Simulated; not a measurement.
Geometry relaxation, with input and output: AgO (part 1 of 4)

- system: AgO (slab, 20 atoms in the cell)
- method: DFT PBEsol, scalar-relativistic, plane waves, PAW, no spin polarisation

The structure derives from an entry of the Crystallography Open Database.

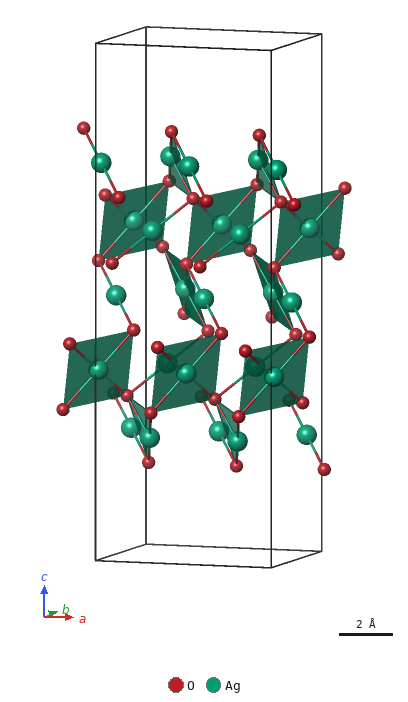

*The input geometry (polyhedral view of the 2 × 1 repeat of the cell, with the vacuum cut short, seen slightly off an axis; polyhedra are completed across the faces of the cell).*

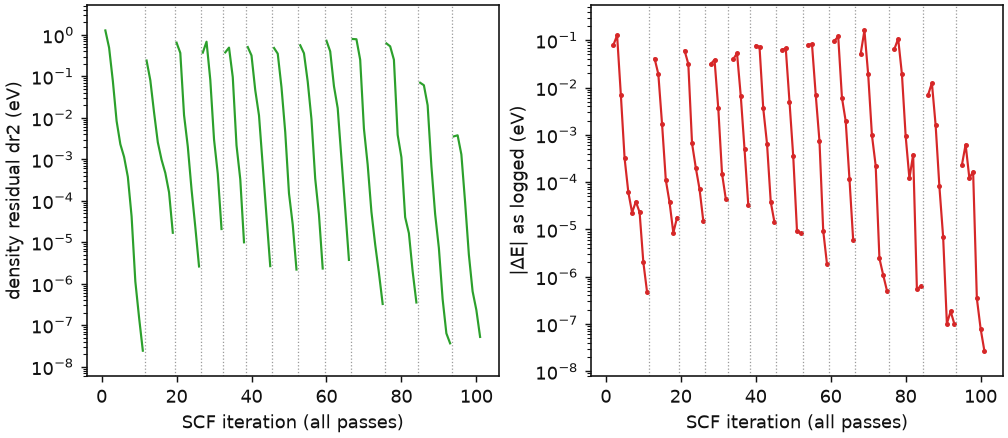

*Convergence of the self-consistent field: density residual dr2 and size of the energy change against the SCF iteration. The dotted lines part the SCF passes of the relaxation: geometry steps, rejected trials and re-solves on a re-selected basis.*

The 13 passes take 6 to 11 iterations each, 101 in all.

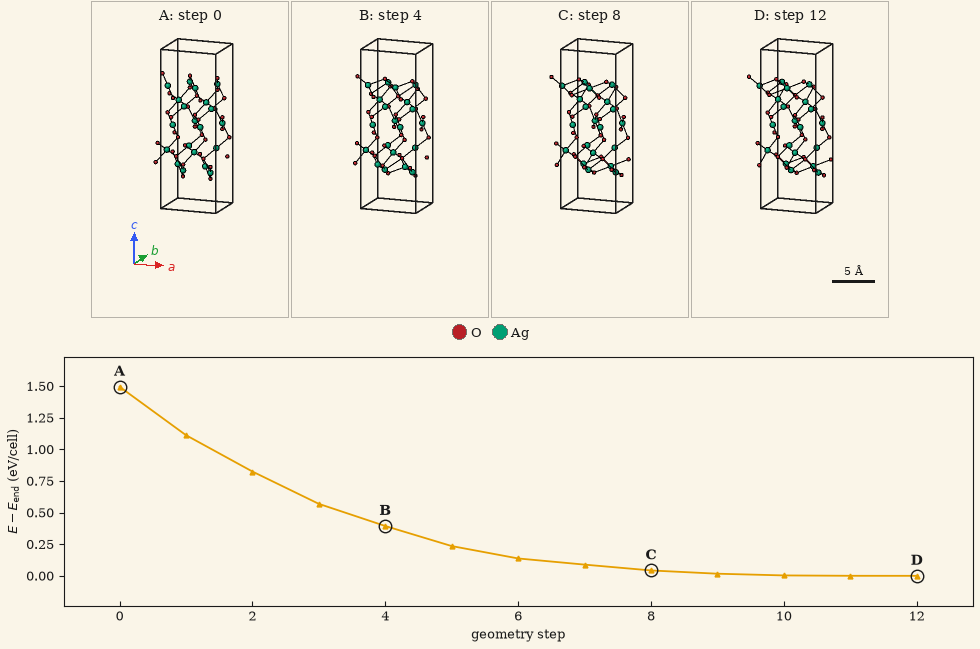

*Frames of the relaxation (ball-and-stick view of the 2 × 1 repeat of the cell, with the vacuum cut short (origin shifted), with bonded neighbours outside it, seen slightly off an axis) above the curves, on which the letters mark them (the first geometry is step 0 here and step 1 in the log).*

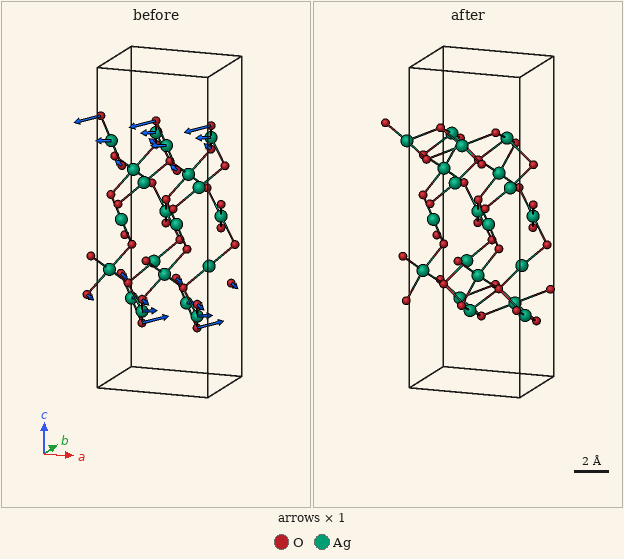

*Before (left) and after (right) the relaxation, at one scale (ball-and-stick view of the 2 × 1 repeat of the cell, with the vacuum cut short (origin shifted), with bonded neighbours outside it, seen slightly off an axis). The blue arrows give the displacements, at true length.*

The largest moves, 1.70 Å, are those of O1 and O20. By element the largest moves are O 1.70 Å, Ag 0.99 Å. The cell doesn't change. Among the contacts that change: Ag18–O20 2.933 → 2.164 Å, Ag2–O4 2.933 → 2.287 Å, Ag3–O5 2.885 → 2.293 Å, Ag15–O17 2.022 → 2.074 Å. New bonds form: Ag18–O20 (2.93 → 2.16 Å), Ag2–O4 (2.93 → 2.29 Å), O17–Ag18 (2.93 → 2.29 Å), O1–Ag2 (2.93 → 2.16 Å). Among the angles that change: Ag15–O16–Ag19 107.9° → 125.4°, Ag14–O16–Ag19 107.4° → 93.2°, Ag3–O4–Ag7 107.9° → 95.2°. The energy falls by 1.495 eV per cell of the calculation in 12 geometry steps. The largest force component goes from 1.3 to 0.011 eV/Å. (Atoms are counted from 1 in the order of the input.)

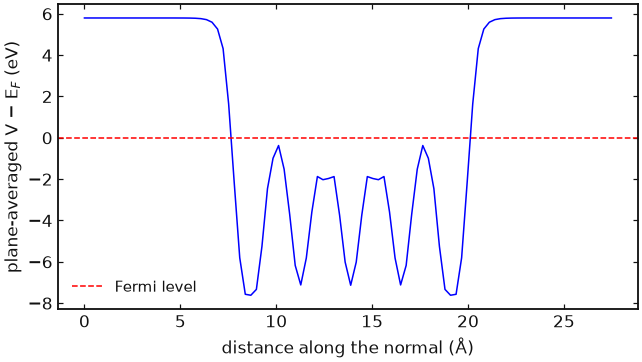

*Plane average of the electrostatic potential energy of an electron across the cell, from the Fermi level.*

The vacuum level lies 5.80 eV above the Fermi level.

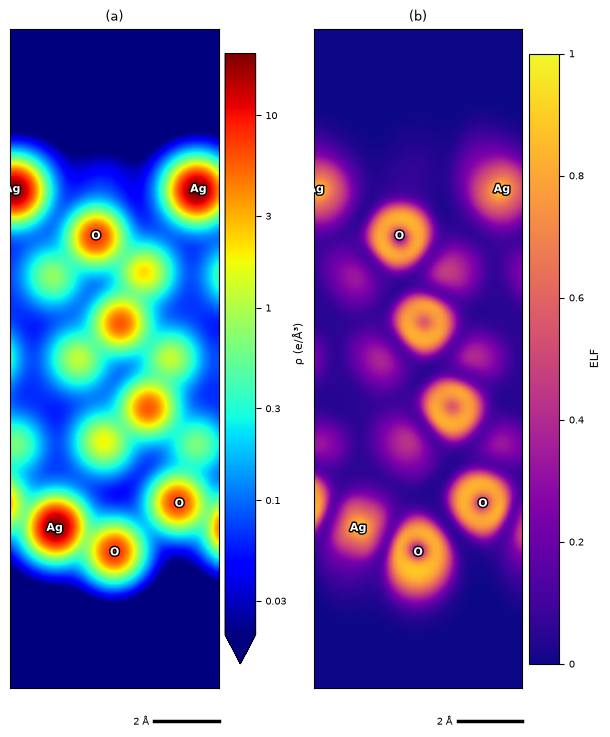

*(a) valence pseudo-density; (b) ELF on the (100) plane of the calculation cell, a cut from vacuum to vacuum.*

The section cuts through O and Ag sites. Ag–O (1.99 Å): the density is about 0.85 e/Å³ at the midpoint; the ELF is about 0.20 at the midpoint. The density dies away to nearly zero in the vacuum. The strong features right at Ag lie inside the PAW spheres (semicore, d or f shells) and say nothing about bonding. In a PAW calculation such maps are meaningful between the atoms, not at the nuclei.

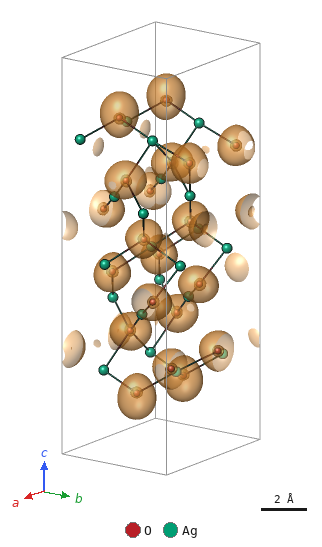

*Isosurface of the ELF at 0.6 (orange), seen at an oblique angle. Core shells and regions of very low density are left out. Sticks mark near contacts.*

Counts are for one cell; the picture repeats the cell along the surface. Along the contacts the grid gives the following. Ag–O (1.99 Å): the ELF is about 0.20 at the midpoint. Ag–O (2.03 Å): the ELF is about 0.20 at the midpoint.

The input that produced these results follows, with the program's output.

Input
```yaml
crystal:
  lattice:
    - [3.5344048473, 0.0, 0.0]
    - [0.0, 5.7530371912, 0.0]
    - [0.0, 0.0, 27.7654966908]
  atoms:
    - { symbol: O, position: [0.3305877099, 0.4771654259, 0.270119425] }
    - { symbol: Ag, position: [0.0, 0.7044967874, 0.3110645323] }
    - { symbol: Ag, position: [0.5, 0.2044967874, 0.3110645323] }
    - { symbol: O, position: [0.6694122901, 0.9318281488, 0.3520096396] }
    - { symbol: O, position: [0.1694122901, 0.3294138196, 0.3645871588] }
    - { symbol: Ag, position: [0.5, 0.5567451811, 0.4055322661] }
    - { symbol: Ag, position: [0.0, 0.0567451811, 0.4055322661] }
    - { symbol: O, position: [0.8305877099, 0.7840765425, 0.4464773735] }
    - { symbol: O, position: [0.3305877099, 0.1816622133, 0.4590548927] }
    - { symbol: Ag, position: [0.0, 0.4089935748, 0.5] }
    - { symbol: Ag, position: [0.5, 0.9089935748, 0.5] }
    - { symbol: O, position: [0.6694122901, 0.6363249362, 0.5409451073] }
    - { symbol: O, position: [0.1694122901, 0.033910607, 0.5535226265] }
    - { symbol: Ag, position: [0.5, 0.2612419685, 0.5944677339] }
    - { symbol: Ag, position: [0.0, 0.7612419685, 0.5944677339] }
    - { symbol: O, position: [0.8305877099, 0.4885733299, 0.6354128412] }
    - { symbol: O, position: [0.3305877099, 0.8861590007, 0.6479903604] }
    - { symbol: Ag, position: [0.0, 0.1134903622, 0.6889354677] }
    - { symbol: Ag, position: [0.5, 0.6134903622, 0.6889354677] }
    - { symbol: O, position: [0.6694122901, 0.3408217236, 0.729880575] }
basis:
  ecutwfc: 420
kpoints:
  mp_grid: { grid: [10, 6, 1] }
hamiltonian:
  xc: pbesol
scf:
  occupations: { method: gaussian, width: 0.05 }
output:
  forces: true
  eigenvalues: true
  write_density: true
  write_potential: true
  elf: true
  volumetric_format: npy
relax:
  adjacent_minimum: "off"
  f_tol: 0.02
  max_steps: 60
efield:
  axis: 3
  dipole_correction: true
```

Command:
```bash
dft run input.yaml --threads 2 --pin off --max-ram 5120MiB --backend cpu --events-out ev --progress --plain --runs-dir out
```

What the program printed
```
Engine: dft, aarch64-unknown-linux-gnu
Pseudopotentials: kind: paw
Pseudopotential: O, paw, valence charge 6, recommended cutoff 420 eV (normal), O.paw
Pseudopotential: Ag, paw, valence charge 19, recommended cutoff 420 eV (normal), Ag.paw
Functional definition: PBEsol
  exchange = pbesol_x
  correlation = pbesol_c
Crystal: 20 atoms, lattice volume = 564.571 Å³
Basis set: ecut = 420 eV, 11029 PW (Γ), exchange–correlation on 48×80×384 points (8 copies of the dense FFT grid, shifted against one another)
Bands: 150, of which v1, the nominal top of the filled ones, is band 125 counted from 1 (124 counted from 0)
Symmetry: 1 space group operations
k-points: 32 of 60 (time reversal used)
Non-local potential: O, projectors of the file, l = 0: 2, l = 1: 2, l = 2: 1
Non-local potential: Ag, projectors of the file, l = 0: 3, l = 1: 2, l = 2: 2, l = 3: 1
PAW form: soft (Blöchl's): semilocal exchange-correlation on the pseudo side does not see the compensation charge
PAW frozen core: O, regenerated for the run's functional, and the local potential with it (the file was generated under x = pbe(κ = 0.804, μ = 0.2195149727645171), c = pbe(β = 0.06672455060314922))
PAW frozen core: Ag, regenerated for the run's functional, and the local potential with it (the file was generated under x = pbe(κ = 0.804, μ = 0.2195149727645171), c = pbe(β = 0.06672455060314922))
PAW one-centre angular grid: O, 110 points (default); XC on 64 Gauss nodes
PAW one-centre angular grid: Ag, 590 points (default); XC on 64 Gauss nodes
Initial density: superposition of atomic densities (neutral atoms: chi_scale 0, normalization atom), corrected by the library's trained network
Initial wavefunctions: pseudopotential atomic-orbital guess
Functional: x = pbesol(κ = 0.804, μ = 0.12345679012345678), c = pbesol(β = 0.046)
SCF iter   1: F=—  HF=-80803.686917 eV  |F-HF|=—  |Δ(HF+E_count)|=         —  Δρ=1.46e-2  dr2=1.28e0  ethr=1.77e-3  p=-0.000 e·Å  D=-2.60e-12 V/Å  ΔV_dip=0.00 eV  dr2_dipole=1.73e-8  V_vac-E_F(+/−)=6.40/6.40 eV  ⟨swp⟩=6.2  Hψ=18572  notcnv=0  defer=310
efield: sawtooth ramp at fractional position 0.9500 (placed from the atoms, in the widest stretch of the axis that holds none; the zero of the levels goes with the place), width 0.1000; the density the first Hamiltonian is built on has a dipole p = -0.000 e·Å; the dipole correction subtracts the counter field D = -2.60e-12 V/Å, which shifts the + side's vacuum level by +0.00 eV against the − side's; the planar-averaged density in the ramp window peaks in size at 1.2e-5 e/Å³
preconditioner: auto → LDOS  [metal: Δε(μ)=0.004 eV  Ē_g=10.201 eV  σ=0.050 eV  W_gap=0.04  n_scr=150 (ndim 8)  ℏωp=20.4 eV  f_vac=0.499  D(μ)=11.07/eV (n_scr^D=52)  β→1.0]
SCF iter   2: F=—  HF=-80803.608035 eV  |F-HF|=—  |Δ(HF+E_count)|=   7.89e-2  Δρ=1.06e-2  dr2=4.90e-1  ethr=5.11e-4  p=-0.000 e·Å  D=-2.46e-5 V/Å  ΔV_dip=0.00 eV  dr2_dipole=1.61e-5  V_vac-E_F(+/−)=6.68/6.67 eV  ⟨swp⟩=2.0  Hψ=8451  notcnv=0  defer=605
SCF iter   3: F=—  HF=-80803.481458 eV  |F-HF|=—  |Δ(HF+E_count)|=   1.27e-1  Δρ=3.24e-3  dr2=7.72e-2  ethr=1.96e-4  p=0.000 e·Å  D=1.16e-5 V/Å  ΔV_dip=-0.00 eV  dr2_dipole=3.04e-8  V_vac-E_F(+/−)=6.65/6.65 eV  ⟨swp⟩=2.0  Hψ=8070  notcnv=0  defer=605
SCF iter   4: F=—  HF=-80803.474482 eV  |F-HF|=—  |Δ(HF+E_count)|=   6.98e-3  Δρ=1.03e-3  dr2=8.39e-3  ethr=3.09e-5  p=0.000 e·Å  D=3.05e-6 V/Å  ΔV_dip=-0.00 eV  dr2_dipole=4.53e-9  V_vac-E_F(+/−)=6.69/6.69 eV  ⟨swp⟩=2.0  Hψ=6728  notcnv=0  defer=605
SCF iter   5: F=—  HF=-80803.474800 eV  |F-HF|=—  |Δ(HF+E_count)|=   3.18e-4  Δρ=5.47e-4  dr2=2.31e-3  ethr=3.36e-6  p=0.000 e·Å  D=1.79e-6 V/Å  ΔV_dip=-0.00 eV  dr2_dipole=5.30e-8  V_vac-E_F(+/−)=6.72/6.72 eV  ⟨swp⟩=2.2  Hψ=6675  notcnv=0  defer=605
SCF iter   6: F=—  HF=-80803.474861 eV  |F-HF|=—  |Δ(HF+E_count)|=   6.08e-5  Δρ=3.65e-4  dr2=1.14e-3  ethr=9.23e-7  p=0.000 e·Å  D=1.65e-6 V/Å  ΔV_dip=-0.00 eV  dr2_dipole=1.43e-8  V_vac-E_F(+/−)=6.72/6.72 eV  ⟨swp⟩=2.2  Hψ=5904  notcnv=0  defer=605
SCF iter   7: F=—  HF=-80803.474883 eV  |F-HF|=—  |Δ(HF+E_count)|=   2.27e-5  Δρ=2.13e-4  dr2=3.77e-4  ethr=4.57e-7  p=-0.000 e·Å  D=-8.93e-7 V/Å  ΔV_dip=0.00 eV  dr2_dipole=3.86e-10  V_vac-E_F(+/−)=6.72/6.72 eV  ⟨swp⟩=1.5  Hψ=4261  notcnv=0  defer=605
SCF iter   8: F=—  HF=-80803.474922 eV  |F-HF|=—  |Δ(HF+E_count)|=   3.86e-5  Δρ=7.20e-5  dr2=4.22e-5  ethr=1.51e-7  p=-0.000 e·Å  D=-2.58e-7 V/Å  ΔV_dip=0.00 eV  dr2_dipole=3.27e-13  V_vac-E_F(+/−)=6.72/6.72 eV  ⟨swp⟩=2.0  Hψ=4851  notcnv=0  defer=605
iter 9 did not close the SCF: its close was put off until two iterations running show no level that it waits for move by more than its bar (scf_convergence_deferred on its scf_iter line)
SCF iter   9: F=-80803.474947 eV  HF=-80803.474945 eV  |F-HF|=2.01e-6  |Δ(HF+E_count)|=   2.31e-5  Δρ=1.31e-5  dr2=1.13e-6  ethr=4.00e-9  p=-0.000 e·Å  D=-2.48e-7 V/Å  ΔV_dip=0.00 eV  dr2_dipole=3.96e-11  V_vac-E_F(+/−)=6.72/6.72 eV  ⟨swp⟩=21.2  Hψ=44896  notcnv=0
iter 10 did not close the SCF: its close was put off until two iterations running show no level that it waits for move by more than its bar (scf_convergence_deferred on its scf_iter line)
SCF iter  10: F=-80803.474947 eV  HF=-80803.474947 eV  |F-HF|=5.65e-7  |Δ(HF+E_count)|=   2.02e-6  Δρ=4.56e-6  dr2=1.52e-7  ethr=4.52e-10  p=-0.000 e·Å  D=-1.40e-7 V/Å  ΔV_dip=0.00 eV  dr2_dipole=3.50e-10  V_vac-E_F(+/−)=6.72/6.72 eV  ⟨swp⟩=11.8  Hψ=36005  notcnv=0
SCF iter  11: F=-80803.474948 eV  HF=-80803.474947 eV  |F-HF|=1.67e-7  |Δ(HF+E_count)|=   4.71e-7  Δρ=1.87e-6  dr2=2.42e-8  ethr=6.07e-11  p=0.000 e·Å  D=1.67e-8 V/Å  ΔV_dip=-0.00 eV  dr2_dipole=5.32e-11  V_vac-E_F(+/−)=6.72/6.72 eV  ⟨swp⟩=10.0  Hψ=31900  notcnv=0
SCF 1 converged in 11 iterations: F = -80803.474948 eV  dr2 = 2.42e-8
  greatest PAW one-centre occupation: 1.001 electrons in one spin orbital (limit 2), on the Ag atom at site 10 (counted from 0), in its partial waves of l = 0
relax step   1: F+E_penalty+E_count = -80803.47494757 eV  Δ(F+E_penalty+E_count) = +0.000e0 eV  max|allowed force component| = 1.272e0 eV/Å  Δτ_max = 0.0000 Å  (11 SCF iters, dr2 threshold 1.00e-5 eV, accepted)
Initial density: handed on by an earlier stage of this run
Initial wavefunctions: those handed on with the density
iter 1 solved again at ethr=1.05e-4 eV; its pass at ethr=3.10e-3 eV (dr2=2.61e-1 eV) is discarded
SCF iter   1: F=—  HF=-80803.919921 eV  |F-HF|=—  |Δ(HF+E_count)|=         —  Δρ=9.15e-3  dr2=2.41e-1  ethr=1.05e-4  p=0.000 e·Å  D=1.67e-8 V/Å  ΔV_dip=-0.00 eV  dr2_dipole=8.87e-11  V_vac-E_F(+/−)=6.72/6.72 eV  ⟨swp⟩=1.4  Hψ=15321  notcnv=0  defer=587
efield: sawtooth ramp at fractional position 0.9500 (handed on by an earlier solve), width 0.1000; the density the first Hamiltonian is built on has a dipole p = 0.000 e·Å; the dipole correction subtracts the counter field D = 1.67e-8 V/Å, which shifts the + side's vacuum level by -0.00 eV against the − side's; the planar-averaged density in the ramp window peaks in size at 1.3e-6 e/Å³
preconditioner: auto → LDOS  [metal: Δε(μ)=0.003 eV  Ē_g=10.328 eV  σ=0.050 eV  W_gap=0.03  n_scr=150 (ndim 8)  ℏωp=20.4 eV  f_vac=0.502  D(μ)=12.70/eV (n_scr^D=64)  β→1.0]
SCF iter   2: F=—  HF=-80803.878910 eV  |F-HF|=—  |Δ(HF+E_count)|=   4.10e-2  Δρ=3.96e-3  dr2=8.04e-2  ethr=9.62e-5  p=-0.000 e·Å  D=-5.38e-6 V/Å  ΔV_dip=0.00 eV  dr2_dipole=7.45e-5  V_vac-E_F(+/−)=6.56/6.56 eV  ⟨swp⟩=2.1  Hψ=7921  notcnv=0  defer=587
SCF iter   3: F=—  HF=-80803.859639 eV  |F-HF|=—  |Δ(HF+E_count)|=   1.93e-2  Δρ=1.23e-3  dr2=1.34e-2  ethr=3.22e-5  p=-0.000 e·Å  D=-1.10e-5 V/Å  ΔV_dip=0.00 eV  dr2_dipole=5.22e-6  V_vac-E_F(+/−)=6.53/6.53 eV  ⟨swp⟩=2.0  Hψ=8085  notcnv=0  defer=587
SCF iter   4: F=—  HF=-80803.857966 eV  |F-HF|=—  |Δ(HF+E_count)|=   1.67e-3  Δρ=5.92e-4  dr2=2.56e-3  ethr=5.35e-6  p=-0.000 e·Å  D=-1.82e-6 V/Å  ΔV_dip=0.00 eV  dr2_dipole=1.53e-9  V_vac-E_F(+/−)=6.50/6.50 eV  ⟨swp⟩=2.0  Hψ=6605  notcnv=0  defer=587
SCF iter   5: F=—  HF=-80803.857856 eV  |F-HF|=—  |Δ(HF+E_count)|=   1.10e-4  Δρ=3.53e-4  dr2=9.75e-4  ethr=1.02e-6  p=-0.000 e·Å  D=-6.78e-7 V/Å  ΔV_dip=0.00 eV  dr2_dipole=2.29e-8  V_vac-E_F(+/−)=6.48/6.48 eV  ⟨swp⟩=2.0  Hψ=6548  notcnv=0  defer=587
SCF iter   6: F=—  HF=-80803.857818 eV  |F-HF|=—  |Δ(HF+E_count)|=   3.72e-5  Δρ=2.45e-4  dr2=4.68e-4  ethr=3.90e-7  p=0.000 e·Å  D=3.22e-6 V/Å  ΔV_dip=-0.00 eV  dr2_dipole=7.84e-9  V_vac-E_F(+/−)=6.47/6.47 eV  ⟨swp⟩=2.0  Hψ=5810  notcnv=0  defer=587
SCF iter   7: F=—  HF=-80803.857827 eV  |F-HF|=—  |Δ(HF+E_count)|=   8.50e-6  Δρ=1.32e-4  dr2=1.59e-4  ethr=1.87e-7  p=0.000 e·Å  D=3.04e-6 V/Å  ΔV_dip=-0.00 eV  dr2_dipole=3.66e-9  V_vac-E_F(+/−)=6.47/6.47 eV  ⟨swp⟩=2.2  Hψ=5403  notcnv=0  defer=587
SCF iter   8: F=-80803.857843 eV  HF=-80803.857845 eV  |F-HF|=1.58e-6  |Δ(HF+E_count)|=   1.78e-5  Δρ=4.82e-5  dr2=1.69e-5  ethr=4.00e-8  p=0.000 e·Å  D=2.11e-6 V/Å  ΔV_dip=-0.00 eV  dr2_dipole=1.11e-8  V_vac-E_F(+/−)=6.47/6.47 eV  ⟨swp⟩=19.2  Hψ=45948  notcnv=0
SCF 2 converged in 8 iterations: F = -80803.857843 eV  dr2 = 1.69e-5
relax step   2: F+E_penalty+E_count = -80803.85784313 eV  Δ(F+E_penalty+E_count) = -3.829e-1 eV  max|allowed force component| = 4.609e-1 eV/Å  Δτ_max = 0.1444 Å  (8 SCF iters, dr2 threshold 1.00e-4 eV, accepted)
[... from here on the SCF iterations and repeated set-up lines of each step are left out, up to the last step ...]
SCF 3 converged in 7 iterations: F = -80804.145276 eV  dr2 = 2.60e-6
relax step   3: F+E_penalty+E_count = -80804.14527641 eV  Δ(F+E_penalty+E_count) = -2.874e-1 eV  max|allowed force component| = 4.790e-1 eV/Å  Δτ_max = 0.1950 Å  (7 SCF iters, dr2 threshold 1.33e-5 eV, accepted)
SCF 4 converged in 6 iterations: F = -80804.400885 eV  dr2 = 2.08e-5
relax step   4: F+E_penalty+E_count = -80804.40088453 eV  Δ(F+E_penalty+E_count) = -2.556e-1 eV  max|allowed force component| = 3.858e-1 eV/Å  Δτ_max = 0.1959 Å  (6 SCF iters, dr2 threshold 3.01e-5 eV, accepted)
SCF 5 converged in 6 iterations: F = -80804.576071 eV  dr2 = 9.95e-6
```

Cost: the PBEsol relaxation behind this (20 atoms in its input) took 47 min of wall time on 2 threads of Arm Neoverse V2, with a peak memory of 2.4 GiB. The host was shared, so the time is rough. The program was a development build.
